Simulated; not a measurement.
**AlLiH₂ (singlet): correlated methods under varied settings**

What do other methods and options give for AlLiH₂ (singlet) at this geometry, and how long do they take?

Computed with an electronic-structure code, Gaussian basis. Level: the settings change from run to run.

17 further runs of the same task are left out: 8 for a known fault of the program, 3 that didn't finish, 6 set aside as unsound or not needed. Runs told in other sessions of the task aren't counted.

## 1. What is computed

The geometry is a PBE0/def2-TZVP stationary point (not a proven minimum).

4 atoms, charge 0, spin multiplicity 1.

Atoms are counted from 1 here; the program's logs count them from 0.

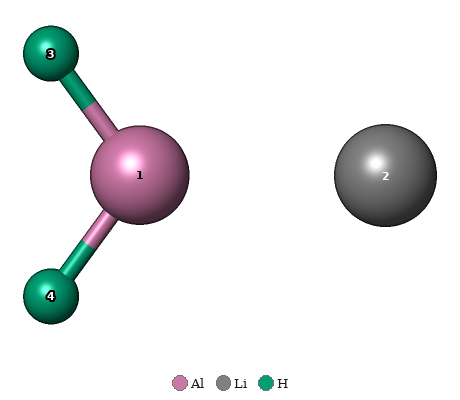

The geometry (aluminium pink, lithium grey, hydrogen teal); atoms are numbered from 1 in the order of the file.

## 2. BCCD on UHF/cc-pVDZ

in.yaml reads:

```yaml
crystal:
  periodic: [false, false, false]
  atoms:
    - {symbol: Al, position_ang: [0.000000, 0.000000, 0.456228]}
    - {symbol: Li, position_ang: [0.000000, 0.000000, -2.182594]}
    - {symbol: H, position_ang: [0.000000, 1.307862, 1.408637]}
    - {symbol: H, position_ang: [0.000000, -1.307862, 1.408637]}
basis:
  gaussian: {orbitals: cc-pVDZ}
magnetization: {spin_polarized: true, initial_magnetization: 0}
correlation: {method: bccd, electrons: outside_noble_gas, diis_vectors: 1}
scf: {lower_state_search: full}
output: {forces: true}
```

Launch:

```
> dft run in.yaml --threads 1 --pin off --events-out ev --progress --plain --max-ram 2393MiB
```

What it wrote:

```text
Functional definition: HF
  name "HF"
  cite "Fock, Z. Phys. 61, 126 (1930) doi:10.1007/BF01340294"
  parent pbe
  exchange = exact_x
  correlation = 0
396 factors; integrals over basis functions are off by at most 1.1e-3 eV
mean field evaluation 1: about -6815.7465 eV, gradient 5.4e0 eV
mean field evaluation 2: about -6815.7525 eV, gradient 5.4e0 eV
mean field evaluation 4: about -6816.2037 eV, gradient 2.4e-1 eV
mean field evaluation 8: about -6816.2051 eV, gradient 2.6e-3 eV
mean field evaluation 16: about -6816.2091 eV, gradient 2.1e-2 eV
mean field evaluation 32: about -6816.2051 eV, gradient 1.0e-4 eV
mean field evaluation 64: about -6814.2533 eV, gradient 1.7e0 eV
mean field evaluation 96: about -6814.1217 eV, gradient 1.0e-1 eV
mean field evaluation 128: about -6814.3243 eV, gradient 8.8e-2 eV
mean field evaluation 160: about -6813.4113 eV, gradient 6.2e-3 eV
mean field evaluation 192: about -6814.0033 eV, gradient 1.8e0 eV
mean field -6816.20931568 eV, -250.4910721586 hartree, gradient 3.2e-6 eV, S^2 0.100974; 10 other end points of the search recorded, 0 dependent functions left out
determinant -6816.20931568 eV, -250.4910721586 hartree, with singles and doubles -6819.04691879 eV, -250.5953521495 hartree
determinant -6814.32542964 eV, -250.4218406235 hartree, with singles and doubles -6817.16352236 eV, -250.5261386072 hartree
determinant -6814.11002059 eV, -250.4139244871 hartree, with singles and doubles -6816.82835021 eV, -250.5138212580 hartree
determinant -6813.41125198 eV, -250.3882452143 hartree, with singles and doubles -6815.83364306 eV, -250.4772664445 hartree
determinant -6816.20931568 eV, -250.4910721586 hartree, with singles and doubles -6819.03383062 eV, -250.5948711682 hartree
determinant -6814.32542964 eV, -250.4218406235 hartree, with singles and doubles -6817.16160095 eV, -250.5260679969 hartree
determinant -6814.11002059 eV, -250.4139244871 hartree, with singles and doubles -6816.85848059 eV, -250.5149285291 hartree
6 core orbitals not correlated: weight in the atoms' cores, before any rotation towards them, 1.000 or more for the frozen orbitals, at most 0.000 for the correlated occupied ones
reference -6816.20931568 eV, -250.4910721586 hartree; 3, 3 occupied and 33, 33 virtual orbitals, 396 factors
second order -2.06186589 eV of doubles, -0.00000000 eV of singles
cycle   1  -2.83986194 eV  change   -1.5e-2 eV  update   1.3e-2
cycle   2  -2.82979953 eV  change    1.0e-2 eV  update   8.0e-3
cycle   3  -2.82704762 eV  change    2.8e-3 eV  update   5.4e-3
cycle   4  -2.82750154 eV  change   -4.5e-4 eV  update   3.7e-3
cycle   5  -2.82796410 eV  change   -4.6e-4 eV  update   2.9e-3
cycle   6  -2.82809935 eV  change   -1.4e-4 eV  update   2.4e-3
cycle   7  -2.82822896 eV  change   -1.3e-4 eV  update   2.1e-3
cycle   8  -2.82818767 eV  change    4.1e-5 eV  update   1.7e-3
cycle   9  -2.82815403 eV  change    3.4e-5 eV  update   1.3e-3
cycle  10  -2.82808122 eV  change    7.3e-5 eV  update   1.1e-3
cycle  11  -2.82804329 eV  change    3.8e-5 eV  update   9.0e-4
cycle  12  -2.82795422 eV  change    8.9e-5 eV  update   7.7e-4
cycle  13  -2.82791146 eV  change    4.3e-5 eV  update   6.1e-4
cycle  14  -2.82787214 eV  change    3.9e-5 eV  update   4.8e-4
cycle  15  -2.82785737 eV  change    1.5e-5 eV  update   4.0e-4
cycle  16  -2.82782318 eV  change    3.4e-5 eV  update   3.4e-4
cycle  17  -2.82779413 eV  change    2.9e-5 eV  update   2.8e-4
cycle  18  -2.82776928 eV  change    2.5e-5 eV  update   2.2e-4
cycle  19  -2.82776414 eV  change    5.1e-6 eV  update   1.8e-4
cycle  20  -2.82775150 eV  change    1.3e-5 eV  update   1.5e-4
cycle  21  -2.82773873 eV  change    1.3e-5 eV  update   1.3e-4
cycle  22  -2.82772350 eV  change    1.5e-5 eV  update   1.0e-4
cycle  23  -2.82772084 eV  change    2.7e-6 eV  update   7.9e-5
cycle  24  -2.82771564 eV  change    5.2e-6 eV  update   6.6e-5
cycle  25  -2.82771138 eV  change    4.3e-6 eV  update   5.7e-5
cycle  26  -2.82770365 eV  change    7.7e-6 eV  update   4.7e-5
cycle  27  -2.82770154 eV  change    2.1e-6 eV  update   3.6e-5
cycle  28  -2.82769912 eV  change    2.4e-6 eV  update   2.9e-5
cycle  29  -2.82769769 eV  change    1.4e-6 eV  update   2.5e-5
cycle  30  -2.82769481 eV  change    2.9e-6 eV  update   2.1e-5
cycle  31  -2.82769303 eV  change    1.8e-6 eV  update   1.7e-5
cycle  32  -2.82769185 eV  change    1.2e-6 eV  update   1.3e-5
cycle  33  -2.82769134 eV  change    5.1e-7 eV  update   1.1e-5
cycle  34  -2.82769036 eV  change    9.8e-7 eV  update   9.4e-6
cycle  35  -2.82768939 eV  change    9.7e-7 eV  update   7.8e-6
cycle  36  -2.82768863 eV  change    7.6e-7 eV  update   6.0e-6
cycle  37  -2.82768852 eV  change    1.1e-7 eV  update   4.8e-6
cycle  38  -2.82768813 eV  change    3.9e-7 eV  update   4.1e-6
cycle  39  -2.82768779 eV  change    3.4e-7 eV  update   3.5e-6
cycle  40  -2.82768734 eV  change    4.5e-7 eV  update   2.8e-6
cycle  41  -2.82768736 eV  change   -1.4e-8 eV  update   2.2e-6
cycle  42  -2.82768715 eV  change    2.1e-7 eV  update   1.8e-6
cycle  43  -2.82768700 eV  change    1.4e-7 eV  update   1.6e-6
cycle  44  -2.82768680 eV  change    2.0e-7 eV  update   1.3e-6
cycle  45  -2.82768678 eV  change    2.4e-8 eV  update   1.0e-6
cycle  46  -2.82768668 eV  change    9.9e-8 eV  update   8.5e-7
cycle  47  -2.82768671 eV  change   -2.6e-8 eV  update   7.1e-7
cycle  48  -2.82768663 eV  change    7.5e-8 eV  update   6.1e-7
cycle  49  -2.82768656 eV  change    7.6e-8 eV  update   4.9e-7
cycle  50  -2.82768657 eV  change   -9.1e-9 eV  update   4.0e-7
cycle  51  -2.82768656 eV  change    3.1e-9 eV  update   3.4e-7
cycle  52  -2.82768651 eV  change    5.4e-8 eV  update   2.8e-7
cycle  53  -2.82768648 eV  change    2.4e-8 eV  update   2.4e-7
cycle  54  -2.82768647 eV  change    1.7e-8 eV  update   2.0e-7
cycle  55  -2.82768648 eV  change   -8.9e-9 eV  update   1.9e-7
cycle  56  -2.82768641 eV  change    7.1e-8 eV  update   1.5e-7
the calculation of the forces begins
mean field evaluation 224: about -6816.1983 eV, gradient 1.3e-1 eV
Total energy: -6819.03700208 eV, -250.5949877173 hartree
Atom 0 at     0.000000     0.000000     0.456228 Å, force     0.000000    -0.000000     0.065330 eV/Å
Atom 1 at     0.000000     0.000000    -2.182594 Å, force    -0.000000    -0.000000    -0.057908 eV/Å
Atom 2 at     0.000000     1.307862     1.408637 Å, force     0.000000     0.024971    -0.003711 eV/Å
Atom 3 at     0.000000    -1.307862     1.408637 Å, force     0.000000    -0.024971    -0.003711 eV/Å
Dipole moment:    -0.000000    -0.000000    -1.398971 e Å
```

Run time: 6 s. Hardware: 1 thread of Intel Xeon at 2.60GHz, shared host.

From the report: ⟨S²⟩ of the determinant 0.101 (pure singlet: 0.00); correlation -2.8277 eV; largest double amplitude 0.06.

## 3. BCCD on RHF/cc-pVDZ

Changes to in.yaml since step 2:

```diff
@@ -9,5 +9,3 @@
   gaussian: {orbitals: cc-pVDZ}
-magnetization: {spin_polarized: true, initial_magnetization: 0}
-correlation: {method: bccd, electrons: outside_noble_gas, diis_vectors: 1}
-scf: {lower_state_search: full}
-output: {forces: true}
+magnetization: {spin_polarized: false}
+correlation: {method: bccd, electrons: outside_noble_gas}
```

Launched as before.

What it wrote:

```text
Functional definition: HF
  name "HF"
  cite "Fock, Z. Phys. 61, 126 (1930) doi:10.1007/BF01340294"
  parent pbe
  exchange = exact_x
  correlation = 0
396 factors; integrals over basis functions are off by at most 1.1e-3 eV
mean field evaluation 1: about -6815.7465 eV, gradient 7.7e0 eV
mean field evaluation 2: about -6815.7525 eV, gradient 7.7e0 eV
mean field evaluation 4: about -6816.2037 eV, gradient 3.4e-1 eV
mean field evaluation 8: about -6816.2051 eV, gradient 4.7e-4 eV
mean field evaluation 16: about -6816.2051 eV, gradient 4.1e-6 eV
mean field -6816.20511794 eV, -250.4909178945 hartree, gradient 4.1e-6 eV, S^2 0.000000; 0 other end points of the search recorded, 0 dependent functions left out; unrestricted orbitals would lower it
6 core orbitals not correlated: weight in the atoms' cores, before any rotation towards them, 1.000 or more for the frozen orbitals, at most 0.000 for the correlated occupied ones
reference -6816.20511794 eV, -250.4909178945 hartree; 3, 3 occupied and 33, 33 virtual orbitals, 396 factors
second order -2.11738913 eV of doubles, -0.00000000 eV of singles
cycle   1  -2.61256633 eV  change   -5.0e-1 eV  update   6.7e-2
cycle   2  -2.82847742 eV  change   -2.2e-1 eV  update   2.7e-2
cycle   3  -2.83170072 eV  change   -3.2e-3 eV  update   7.9e-3
cycle   4  -2.83148521 eV  change    2.2e-4 eV  update   3.4e-3
cycle   5  -2.83200232 eV  change   -5.2e-4 eV  update   1.2e-3
cycle   6  -2.83190864 eV  change    9.4e-5 eV  update   4.6e-4
cycle   7  -2.83184612 eV  change    6.3e-5 eV  update   1.6e-4
cycle   8  -2.83190484 eV  change   -5.9e-5 eV  update   5.8e-5
cycle   9  -2.83192734 eV  change   -2.3e-5 eV  update   2.3e-5
cycle  10  -2.83191642 eV  change    1.1e-5 eV  update   9.2e-6
cycle  11  -2.83191597 eV  change    4.4e-7 eV  update   3.6e-6
Total energy: -6819.03703391 eV, -250.5949888870 hartree
```

Wall time 0.51 s (1 thread of Intel Xeon at 2.60GHz, shared host).

From the report: correlation -2.8319 eV; largest double amplitude 0.06.

## 4. CCSDT/6-31G*

Changes to in.yaml since step 3:

```diff
@@ -8,4 +8,7 @@
 basis:
-  gaussian: {orbitals: cc-pVDZ}
+  gaussian: {orbitals: "6-31G*"}
 magnetization: {spin_polarized: false}
-correlation: {method: bccd, electrons: outside_noble_gas}
+hamiltonian: {xc: {name: r2SCAN}}
+correlation: {method: ccsdt, electrons: valence}
+accuracy: high
+scf: {lower_state_search: full}
```

The command is unchanged.

What it wrote:

```text
Functional definition: r2SCAN
  name "r2SCAN"
  cite "Furness, Kaplan, Ning, Perdew & Sun, J. Phys. Chem. Lett. 11, 8208 (2020) doi:10.1021/acs.jpclett.0c02405"
  cite "Furness, Kaplan, Ning, Perdew & Sun, J. Phys. Chem. Lett. 11, 9248 (2020) doi:10.1021/acs.jpclett.0c03077"
  parent r2scan
  parameter k0 = 0.174
  parameter k1 = 0.065
  parameter a1 = 4.9479
  exchange = r2scan_x(k0 = k0, k1 = k1, a1 = a1)
  correlation = r2scan_c
750 factors; integrals over basis functions are off by at most 3.2e-9 eV
mean field evaluation 1: about -6830.3845 eV, gradient 1.2e1 eV
mean field evaluation 2: about -6830.3814 eV, gradient 1.2e1 eV
mean field evaluation 4: about -6831.3480 eV, gradient 8.0e-1 eV
mean field evaluation 8: about -6831.3539 eV, gradient 1.5e-2 eV
mean field evaluation 16: about -6831.3539 eV, gradient 1.5e-6 eV
mean field -6831.35392140 eV, -251.0476261534 hartree, gradient 2.5e-8 eV, S^2 0.000000; 0 other end points of the search recorded, 0 dependent functions left out
5 core orbitals not correlated: weight in the atoms' cores, before any rotation towards them, 1.000 or more for the frozen orbitals, at most 0.000 for the correlated occupied ones
reference -6815.58659452 eV, -250.4681875781 hartree; 4, 4 occupied and 29, 29 virtual orbitals, 750 factors
second order -1.75271592 eV of doubles, -0.08692010 eV of singles
cycle   1  -2.20177326 eV  change   -3.6e-1 eV  update   6.4e-2
cycle   2  -2.42704467 eV  change   -2.3e-1 eV  update   2.9e-2
cycle   3  -2.44508292 eV  change   -1.8e-2 eV  update   1.1e-2
cycle   4  -2.44678220 eV  change   -1.7e-3 eV  update   5.2e-3
cycle   5  -2.44805448 eV  change   -1.3e-3 eV  update   2.3e-3
cycle   6  -2.44784239 eV  change    2.1e-4 eV  update   1.0e-3
cycle   7  -2.44757652 eV  change    2.7e-4 eV  update   4.3e-4
cycle   8  -2.44765911 eV  change   -8.3e-5 eV  update   1.7e-4
cycle   9  -2.44770215 eV  change   -4.3e-5 eV  update   7.6e-5
cycle  10  -2.44767615 eV  change    2.6e-5 eV  update   3.2e-5
cycle  11  -2.44766601 eV  change    1.0e-5 eV  update   1.5e-5
cycle  12  -2.44766898 eV  change   -3.0e-6 eV  update   5.6e-6
cycle  13  -2.44767102 eV  change   -2.0e-6 eV  update   2.7e-6
cycle  14  -2.44767318 eV  change   -2.2e-6 eV  update   1.2e-6
cycle  15  -2.44767374 eV  change   -5.6e-7 eV  update   6.2e-7
cycle  16  -2.44767375 eV  change   -1.0e-8 eV  update   3.2e-7
cycle  17  -2.44767371 eV  change    4.2e-8 eV  update   1.4e-7
cycle  18  -2.44767368 eV  change    2.8e-8 eV  update   6.5e-8
cycle  19  -2.44767368 eV  change    3.9e-9 eV  update   3.6e-8
cycle  20  -2.44767370 eV  change   -1.7e-8 eV  update   2.3e-8
cycle  21  -2.44767367 eV  change    2.2e-8 eV  update   2.1e-8
cycle  22  -2.44767367 eV  change    7.8e-9 eV  update   7.5e-9
cycle  23  -2.44767366 eV  change    2.7e-9 eV  update   2.8e-9
cycle  24  -2.44767366 eV  change   8.9e-10 eV  update   1.1e-9
cycle  25  -2.44767366 eV  change   1.3e-10 eV  update  5.0e-10
Total energy: -6818.03426818 eV, -250.5581379262 hartree
```

It took 6 s on 1 thread of Intel Xeon at 2.60GHz, shared host.

From the report: correlation -2.4477 eV; T1 0.012; largest double amplitude 0.08. The orbitals are Kohn-Sham ones, so correlation energy and T1 don't compare with those on Hartree-Fock orbitals.

(Part 1 of 2 ends here.)
